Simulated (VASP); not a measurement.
# CoSi2 with PBE + D3(BJ) + U: from relaxation to properties, part 7 of 7

Wanted: the relaxed cell of CoSi2 and its properties. The start is a cell from a database of measured crystal structures.

VASP 6.6.1, plane waves and PAW; the level of theory is named at each step.

Still holding for the runs below: This run allows spin, but its moments start at zero, where symmetry between the spins tends to hold them, although Co can carry a moment. Its electron count is odd, so without a moment it is a metal by construction. A U on the itinerant d states of such a compound is hard to justify; it moves the bands at the Fermi level.

So far. Step 9 (Bands along the symmetry lines (PBE + D3(BJ) + U)): Of the bands kept, 3 cross the Fermi level on this path. Step 10 (Total and projected DOS (PBE + D3(BJ) + U)): The finer mesh and the other smearing move the Fermi level by -0.05 eV from the 7×7×7 run, one measure of the sampling error in the zero of the bands above. Of the states within 0.3 eV of the Fermi level, the largest shares in the PAW spheres are Co d 37 %, Si p 17 % and Co p 14 %. The relaxed cell has a = 5.252 Å (conventional setting).

The database entry behind the starting cell differs from later determinations by our own check (0.1 to 0.3 % short, probably kX units), so it need not match the best structure at ambient conditions.

### 11. Zone-centre phonons (PBE + D3(BJ) + U)

Level of this step: PBE with D3(BJ), DFT+U (Co d 4 eV), zero-moment start; plane waves and PAW (Co, Si) (VASP).

Zone-centre modes test whether the atoms sit at a minimum within this cell. IBRION = 6 takes the force constants from differences of forces between displaced cells, so the forces must be tight.

Contents of INCAR:

```
SYSTEM = CoSi2
PREC = Accurate
ENCUT = 400
EDIFF = 1E-08
NELM = 100
ISMEAR = 1
SIGMA = 0.2
LREAL = .FALSE.
ALGO = Normal
GGA = PE
IVDW = 12
NBANDS = 16
ISPIN = 2
MAGMOM = 0 -0 -0
LDAU = .TRUE.
LDAUTYPE = 2
LDAUL = 2 -1
LDAUU = 4 0
LDAUJ = 0 0
LDAUPRINT = 1
LASPH = .TRUE.
LMAXMIX = 4
LORBIT = 11
LWAVE = .FALSE.
LCHARG = .FALSE.
KPAR = 8
IBRION = 6
NFREE = 2
POTIM = 0.015
ISIF = 2
NSW = 1
```

Contents of POSCAR:

```
CoSi2
1.0
    0.0000000000      2.6261603359      2.6261603359
    2.6261603359      0.0000000000      2.6261603359
    2.6261603359      2.6261603359      0.0000000000
Co Si
1 2
Direct
    0.0000000000      0.0000000000      0.0000000000
    0.2500000000      0.2500000000      0.2500000000
    0.7500000000      0.7500000000      0.7500000000
```

Contents of KPOINTS:

```
Automatic mesh
0
Gamma
13 13 13
0 0 0
```

Potentials, in the order of the species: Co and Si (PBE family, release 64).

The run is started by

```sh
> mpirun -np 8 vasp_std
```

What it wrote:

```text
[... set-up lines as in an earlier step ...]
 entering main loop
       N       E                     dE             d eps       ncg     rms          rms(c)
DAV:   1     0.554177020801E+02    0.55418E+02   -0.57756E+03  5488   0.832E+02
DAV:   2    -0.140716968342E+02   -0.69489E+02   -0.62446E+02  6216   0.183E+02
DAV:   3    -0.165471719114E+02   -0.24755E+01   -0.24508E+01  6912   0.399E+01
DAV:   4    -0.165829883701E+02   -0.35816E-01   -0.35803E-01  6456   0.466E+00
DAV:   5    -0.165839854222E+02   -0.99705E-03   -0.99702E-03  6928   0.791E-01    0.138E+01
DAV:   6    -0.177487611251E+02   -0.11648E+01   -0.10812E+01  5928   0.690E+01    0.105E+01
DAV:   7    -0.158684835850E+02    0.18803E+01   -0.53311E+00  6800   0.556E+01    0.461E+00
DAV:   8    -0.158018697677E+02    0.66614E-01   -0.29279E-01  6424   0.468E+00    0.814E-01
DAV:   9    -0.157992407814E+02    0.26290E-02   -0.18268E-02  7464   0.225E+00    0.405E-01
DAV:  10    -0.158002479720E+02   -0.10072E-02   -0.34940E-03  6408   0.699E-01    0.196E-01
DAV:  11    -0.158001547532E+02    0.93219E-04   -0.30969E-04  7040   0.297E-01    0.428E-02
DAV:  12    -0.158001638550E+02   -0.91018E-05   -0.28625E-05  6560   0.498E-02    0.768E-03
DAV:  13    -0.158001636309E+02    0.22406E-06   -0.15109E-06  7104   0.109E-02    0.434E-03
DAV:  14    -0.158001637877E+02   -0.15673E-06   -0.89722E-08  6992   0.291E-03    0.179E-03
DAV:  15    -0.158001641349E+02   -0.34721E-06   -0.68795E-08  7304   0.458E-03    0.543E-04
DAV:  16    -0.158001642048E+02   -0.69878E-07   -0.78441E-09  3200   0.703E-04    0.389E-04
DAV:  17    -0.158001641944E+02    0.10380E-07   -0.18798E-09  3256   0.806E-04    0.896E-05
DAV:  18    -0.158001641936E+02    0.80331E-09   -0.41654E-10  3056   0.216E-04
   1 F= -.17209128E+02 E0= -.17208822E+02  d E =-.916969E-03  mag=     0.0000
 Found     2 degrees of freedom:
 Finite differences POTIM= 0.01500 DOF=   2
 bond charge predicted
       N       E                     dE             d eps       ncg     rms          rms(c)
DAV:   1    -0.157983242985E+02    0.18399E-02   -0.93158E-01 12544   0.581E+00    0.135E-01
DAV:   2    -0.157988708265E+02   -0.54653E-03   -0.90944E-03 14880   0.808E-01    0.941E-02
DAV:   3    -0.157987832184E+02    0.87608E-04   -0.44992E-04 16896   0.390E-01    0.860E-02
DAV:   4    -0.157986787142E+02    0.10450E-03   -0.29070E-04 16232   0.351E-01    0.238E-02
DAV:   5    -0.157986709695E+02    0.77447E-05   -0.31906E-05 18888   0.682E-02    0.430E-03
DAV:   6    -0.157986709661E+02    0.34502E-08   -0.11363E-06 16528   0.847E-03    0.215E-03
DAV:   7    -0.157986709816E+02   -0.15550E-07   -0.88934E-08 15720   0.192E-03    0.825E-04
DAV:   8    -0.157986709800E+02    0.16144E-08   -0.13716E-08  9208   0.154E-03
   2 F= -.17207635E+02 E0= -.17207332E+02  d E =-.911007E-03  mag=     0.0000
[...]
3 F= -.17207635E+02 E0= -.17207332E+02  d E =-.911041E-03  mag=    -0.0000
[...]
4 F= -.17208051E+02 E0= -.17207754E+02  d E =-.890877E-03  mag=    -0.0000
 Finite differences progress:
  Degree of freedom:   2/  2
  Displacement:        1/  2
  Total:               3/  4
 bond charge predicted
       N       E                     dE             d eps       ncg     rms          rms(c)
DAV:   1    -0.157988490793E+02    0.23628E-03   -0.10557E-01 22736   0.197E+00    0.175E-01
DAV:   2    -0.157991330440E+02   -0.28396E-03   -0.61059E-03 29040   0.612E-01    0.939E-02
DAV:   3    -0.157990725199E+02    0.60524E-04   -0.28163E-04 27208   0.142E-01    0.193E-02
DAV:   4    -0.157990816194E+02   -0.90995E-05   -0.51602E-05 26904   0.477E-02    0.176E-02
DAV:   5    -0.157990847602E+02   -0.31407E-05   -0.27853E-06 32936   0.204E-02    0.498E-03
DAV:   6    -0.157990854119E+02   -0.65170E-06   -0.10395E-06 30480   0.165E-02    0.296E-03
DAV:   7    -0.157990853674E+02    0.44436E-07   -0.29354E-07 28472   0.104E-02    0.151E-03
DAV:   8    -0.157990854358E+02   -0.68369E-07   -0.71048E-08 30176   0.407E-03    0.318E-04
DAV:   9    -0.157990854387E+02   -0.28995E-08   -0.56016E-09 13536   0.852E-04
   5 F= -.17208051E+02 E0= -.17207754E+02  d E =-.890892E-03  mag=    -0.0000
 Finite differences progress:
  Degree of freedom:   2/  2
  Displacement:        2/  2
  Total:               4/  4
```

The job ended after 57 s (8 MPI ranks of Intel Xeon 6975P-C (Granite Rapids), shared host; peak memory 3.6 GiB; 6.3 min of CPU time).

OUTCAR, selected parts (step 11):

```text
   k-points           NKPTS =     84   k-points in BZ     NKDIM =     84   number of bands    NBANDS=     16

   NELECT =      17.0000    total number of electrons

 Edisp (eV)   -1.40897

atom =   1  type =  1  l = 2

 onsite density matrix

spin component  1

  0.7570  0.0000 -0.0000  0.0016  0.0000
  0.0000  0.7571 -0.0004  0.0000  0.0006
 -0.0000 -0.0004  0.8398 -0.0000 -0.0000
  0.0016  0.0000 -0.0000  0.7570  0.0000
  0.0000  0.0006 -0.0000  0.0000  0.8398

spin component  2

  0.7570 -0.0000 -0.0000  0.0016  0.0000
 -0.0000  0.7571 -0.0004 -0.0000  0.0006
 -0.0000 -0.0004  0.8398 -0.0000 -0.0000
  0.0016 -0.0000 -0.0000  0.7570  0.0000
  0.0000  0.0006 -0.0000  0.0000  0.8398

 occupancies and eigenvectors

  o =  0.7555  v =  0.0000  0.0000  0.0000  0.0000  0.0000 -0.7071  0.0000 -0.0000  0.7071  0.0000      0.0000  0.0000  0.0000  0.0000  0.0000  0.0000  0.0000  0.0000  0.0000  0.0000
  o =  0.7555  v = -0.7071  0.0000 -0.0000  0.7071  0.0000  0.0000  0.0000  0.0000  0.0000  0.0000      0.0000  0.0000  0.0000  0.0000  0.0000  0.0000  0.0000  0.0000  0.0000  0.0000
  o =  0.7571  v =  0.0000 -1.0000 -0.0043 -0.0000  0.0075  0.0000  0.0000  0.0000  0.0000  0.0000      0.0000  0.0000  0.0000  0.0000  0.0000  0.0000  0.0000  0.0000  0.0000  0.0000
  o =  0.7571  v =  0.0000  0.0000  0.0000  0.0000  0.0000  0.0000 -1.0000 -0.0043 -0.0000  0.0075      0.0000  0.0000  0.0000  0.0000  0.0000  0.0000  0.0000  0.0000  0.0000  0.0000
  o =  0.7586  v = -0.7071  0.0000  0.0000 -0.7071 -0.0000  0.0000  0.0000  0.0000  0.0000  0.0000      0.0000  0.0000  0.0000  0.0000  0.0000  0.0000  0.0000  0.0000  0.0000  0.0000
  o =  0.7586  v =  0.0000  0.0000  0.0000  0.0000  0.0000  0.7071  0.0000 -0.0000  0.7071  0.0000      0.0000  0.0000  0.0000  0.0000  0.0000  0.0000  0.0000  0.0000  0.0000  0.0000
  o =  0.8398  v =  0.0000 -0.0000  0.8660 -0.0000  0.5000  0.0000  0.0000  0.0000  0.0000  0.0000      0.0000  0.0000  0.0000  0.0000  0.0000  0.0000  0.0000  0.0000  0.0000  0.0000
  o =  0.8398  v =  0.0000  0.0000  0.0000  0.0000  0.0000  0.0000 -0.0000  0.8660 -0.0000  0.5000      0.0000  0.0000  0.0000  0.0000  0.0000  0.0000  0.0000  0.0000  0.0000  0.0000
  o =  0.8398  v =  0.0000 -0.0086  0.5000  0.0000 -0.8660  0.0000  0.0000  0.0000  0.0000  0.0000      0.0000  0.0000  0.0000  0.0000  0.0000  0.0000  0.0000  0.0000  0.0000  0.0000
  o =  0.8398  v =  0.0000  0.0000  0.0000  0.0000  0.0000  0.0000  0.0086 -0.5000 -0.0000  0.8660      0.0000  0.0000  0.0000  0.0000  0.0000  0.0000  0.0000  0.0000  0.0000  0.0000

 E-fermi :  10.7269

 spin component 1
 k-point     1 :       0.0000    0.0000    0.0000
  band No.  band energies     occupation
    ...
      2       6.2516      1.00000
      3       6.2637      1.00000
      4       6.2777      1.00000
      5       8.1941      1.00000
      6       8.1945      1.00000
      7      12.1709     -0.00000
      8      14.3680     -0.00000
      9      14.3703     -0.00000
     10      14.3755     -0.00000
     11      14.4133     -0.00000
    ...

 k-point     2 :       0.0769    0.0000    0.0000
  band No.  band energies     occupation
    ...
      2       6.0620      1.00000
      3       6.2959      1.00000
      4       6.3125      1.00000
      5       8.1689      1.00000
      6       8.1689      1.00000
      7      12.1204     -0.00000
      8      13.0925     -0.00000
      9      13.6743     -0.00000
     10      13.6996     -0.00000
     11      15.1771      0.00000
    ...

 Edisp (eV)   -1.40897

  Total      -0.01428    -0.01723    -0.01723     0.00000     0.15496     0.00000
  in kB      -0.63157    -0.76207    -0.76207     0.00000     6.85370     0.00000
  external pressure =       -0.72 kB  Pullay stress =        0.00 kB

 POSITION                                       TOTAL-FORCE (eV/Angst)
 -----------------------------------------------------------------------------------
      0.00000      0.00000      0.00000        -0.099592      0.000000      0.000000
[...]
FREE ENERGIE OF THE ION-ELECTRON SYSTEM (eV)
  ---------------------------------------------------
  free  energy   TOTEN  =       -17.2080507538 eV

  energy  without entropy=      -17.2071598621  energy(sigma->0) =      -17.20775379

 Eigenvectors and eigenvalues of the dynamical matrix
 ----------------------------------------------------

   1 f  =   10.622129 THz    66.740803 2PiTHz  354.316074 cm-1    43.929575 meV
             X         Y         Z           dx          dy          dz
      0.000000  0.000000  0.000000     0.283876    0.141882   -0.622221
      1.313080  1.313080  1.313080    -0.205659   -0.102789    0.450779
      3.939241  3.939241  3.939241    -0.205659   -0.102789    0.450779

   2 f  =   10.622129 THz    66.740803 2PiTHz  354.316074 cm-1    43.929575 meV
             X         Y         Z           dx          dy          dz
      0.000000  0.000000  0.000000    -0.568904   -0.252341   -0.317092
      1.313080  1.313080  1.313080     0.412153    0.182813    0.229723
      3.939241  3.939241  3.939241     0.412153    0.182813    0.229723

   3 f  =   10.622129 THz    66.740803 2PiTHz  354.316074 cm-1    43.929575 meV
             X         Y         Z           dx          dy          dz
      0.000000  0.000000  0.000000    -0.289201    0.635664    0.013005
      1.313080  1.313080  1.313080     0.209517   -0.460518   -0.009421
      3.939241  3.939241  3.939241     0.209517   -0.460518   -0.009421

   4 f  =   10.436097 THz    65.571934 2PiTHz  348.110739 cm-1    43.160212 meV
             X         Y         Z           dx          dy          dz
      0.000000  0.000000  0.000000    -0.000000    0.000000    0.000000
      1.313080  1.313080  1.313080     0.405371    0.354783    0.458043
      3.939241  3.939241  3.939241    -0.405371   -0.354783   -0.458043

   5 f  =   10.436097 THz    65.571934 2PiTHz  348.110739 cm-1    43.160212 meV
             X         Y         Z           dx          dy          dz
      0.000000  0.000000  0.000000    -0.000000   -0.000000    0.000000
      1.313080  1.313080  1.313080    -0.378964   -0.260490    0.537151
      3.939241  3.939241  3.939241     0.378964    0.260490   -0.537151

   6 f  =   10.436097 THz    65.571934 2PiTHz  348.110739 cm-1    43.160212 meV
             X         Y         Z           dx          dy          dz
      0.000000  0.000000  0.000000     0.000000   -0.000000    0.000000
      1.313080  1.313080  1.313080    -0.438247    0.553420   -0.040807
      3.939241  3.939241  3.939241     0.438247   -0.553420    0.040807

   7 f/i=    0.001307 THz     0.008210 2PiTHz    0.043584 cm-1     0.005404 meV
             X         Y         Z           dx          dy          dz
      0.000000  0.000000  0.000000    -0.693260    0.177202   -0.010746
      1.313080  1.313080  1.313080    -0.478462    0.122298   -0.007416
      3.939241  3.939241  3.939241    -0.478462    0.122298   -0.007416

   8 f/i=    0.001307 THz     0.008210 2PiTHz    0.043584 cm-1     0.005404 meV
             X         Y         Z           dx          dy          dz
      0.000000  0.000000  0.000000     0.170010    0.650215   -0.245849
      1.313080  1.313080  1.313080     0.117334    0.448754   -0.169676
      3.939241  3.939241  3.939241     0.117334    0.448754   -0.169676

   9 f/i=    0.001307 THz     0.008210 2PiTHz    0.043584 cm-1     0.005404 meV
             X         Y         Z           dx          dy          dz
      0.000000  0.000000  0.000000     0.051113    0.240717    0.671988
      1.313080  1.313080  1.313080     0.035276    0.166134    0.463781
      3.939241  3.939241  3.939241     0.035276    0.166134    0.463781

 ELASTIC MODULI CONTR FROM IONIC RELAXATION (kBar)
 Direction    XX          YY          ZZ          XY          YZ          ZX
 --------------------------------------------------------------------------------
 XX          -0.0000      0.0000     -0.0000     -0.0000     -0.0000     -0.0000
 YY           0.0000     -0.0000     -0.0000      0.0000      0.0000      0.0000
 ZZ          -0.0000     -0.0000     -0.0000     -0.0000      0.0000     -0.0000
 XY          -0.0000      0.0000     -0.0000   -754.3887     -0.0000     -0.0000
 YZ          -0.0000      0.0000      0.0000     -0.0000   -754.3887      0.0000
 ZX          -0.0000      0.0000     -0.0000     -0.0000      0.0000   -754.3887
 --------------------------------------------------------------------------------

 magnetization (x)
# of ion       s       p       d       tot
------------------------------------------
    1        0.000   0.000  -0.000  -0.000
    2        0.000  -0.000   0.000  -0.000
    3        0.000  -0.000   0.000  -0.000
--------------------------------------------------
tot          0.000  -0.000  -0.000  -0.000

[... 6 parts as in an earlier step ...]

[... 10 further parts left out ...]
```

CONTCAR:

```
CoSi2
   1.00000000000000
     0.0000000000000000    2.6261603358999999    2.6261603358999999
     2.6261603358999999    0.0000000000000000    2.6261603358999999
     2.6261603358999999    2.6261603358999999    0.0000000000000000
  Co              Si
     1     2
Direct
     0.0000000000000000    0.0000000000000000    0.0000000000000000
     0.2528558804645222    0.2471441195354778    0.2471441195354778
     0.7500000000000000    0.7500000000000000    0.7500000000000000
```

The last energy, forces, stress and levels in OUTCAR belong to the last displaced cell, not to the cell of POSCAR.

This step gave:

```
bands                     : 16
irreducible k-points      : 84
pressure of the cell      : -0.08729 GPa
largest force of the cell : 0 eV/Å
```

Modes at Γ, with each element's share of the kinetic energy:

```csv
mode,frequency (cm⁻¹),symmetry,Co %,Si %
1,0.0,acoustic,51,49
2,0.0,acoustic,51,49
3,0.0,acoustic,51,49
4,348.1,T2g,0,100
5,348.1,T2g,0,100
6,348.1,T2g,0,100
7,354.3,T1u,49,51
8,354.3,T1u,49,51
9,354.3,T1u,49,51
```

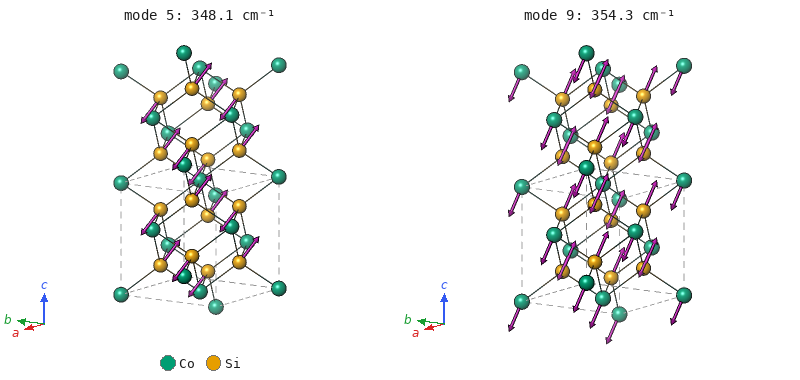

Displacement patterns of modes 5 and 9 at Γ; arrows are exaggerated. 1×1×2 conventional cells are drawn. Some periodic images of atoms are drawn too.

The three acoustic modes come out at zero, and all others are real. By the characters of their eigenvectors the optical modes sort into (cm⁻¹) Raman active: T2g 348; infrared active: T1u 354. With a centre of inversion no mode is active in both.

### 12. Outcome

| Property | Result |
| --- | --- |
| relaxed volume | 12.07 Å³/atom |
| relaxed conventional cell a, b, c | 5.252, 5.252, 5.252 Å |
| space group after relaxing, within 0.02 Å | Fm-3m (No. 225) |
| moment of the cell | 0 μB |
| band gap | none, a metal |
| DOS at the Fermi level | 0.938 states/eV/cell |
| highest zone-centre mode | 354 cm⁻¹ |

In words: With PBE + D3(BJ) + U, CoSi2 relaxes to 12.07 Å³/atom in space group Fm-3m (held by the symmetry of the run) and comes out as a metal. Against the listed cell the volume lies -5.7 %. Bands along the symmetry lines (PBE + D3(BJ) + U): Of the bands kept, 3 cross the Fermi level on this path. Zone-centre phonons (PBE + D3(BJ) + U): The highest mode in this list at Γ, 354.3 cm⁻¹, has its largest share on Si (51 % of the kinetic energy). The k-sampling is coarse for a metal, so the Fermi level, pressures and the shape of the cell carry errors. With an odd electron count and no spin the cell is a metal by construction. Modes at Γ alone can't show that the crystal is stable at other wave vectors. In such a metal, moments, volume and the states at the Fermi level hinge on the chosen U. No search among competing phases was made, and a listed structure need not be the one stable at ambient conditions. All values are for a static lattice at zero temperature.

[Lines on the potential files, build, host, timing and source positions are cut from VASP's logs without a mark.]

[Logs are printed without paths, hosts, clocks, repeated set-up lines and the standing remarks that a program may print on its own settings, such as how far it seeks lower states.]

[Hosts, paths, dates, database ids (printed as entryN), source tags and the programs' standing remarks are cut or masked in the printed files.]

[A measured line is paired with the nearest computed mode of its activity, which favours agreement.]

[In band tables of VASP the shares of atoms and orbitals are scaled to a sum of 1 inside the atoms' spheres.]
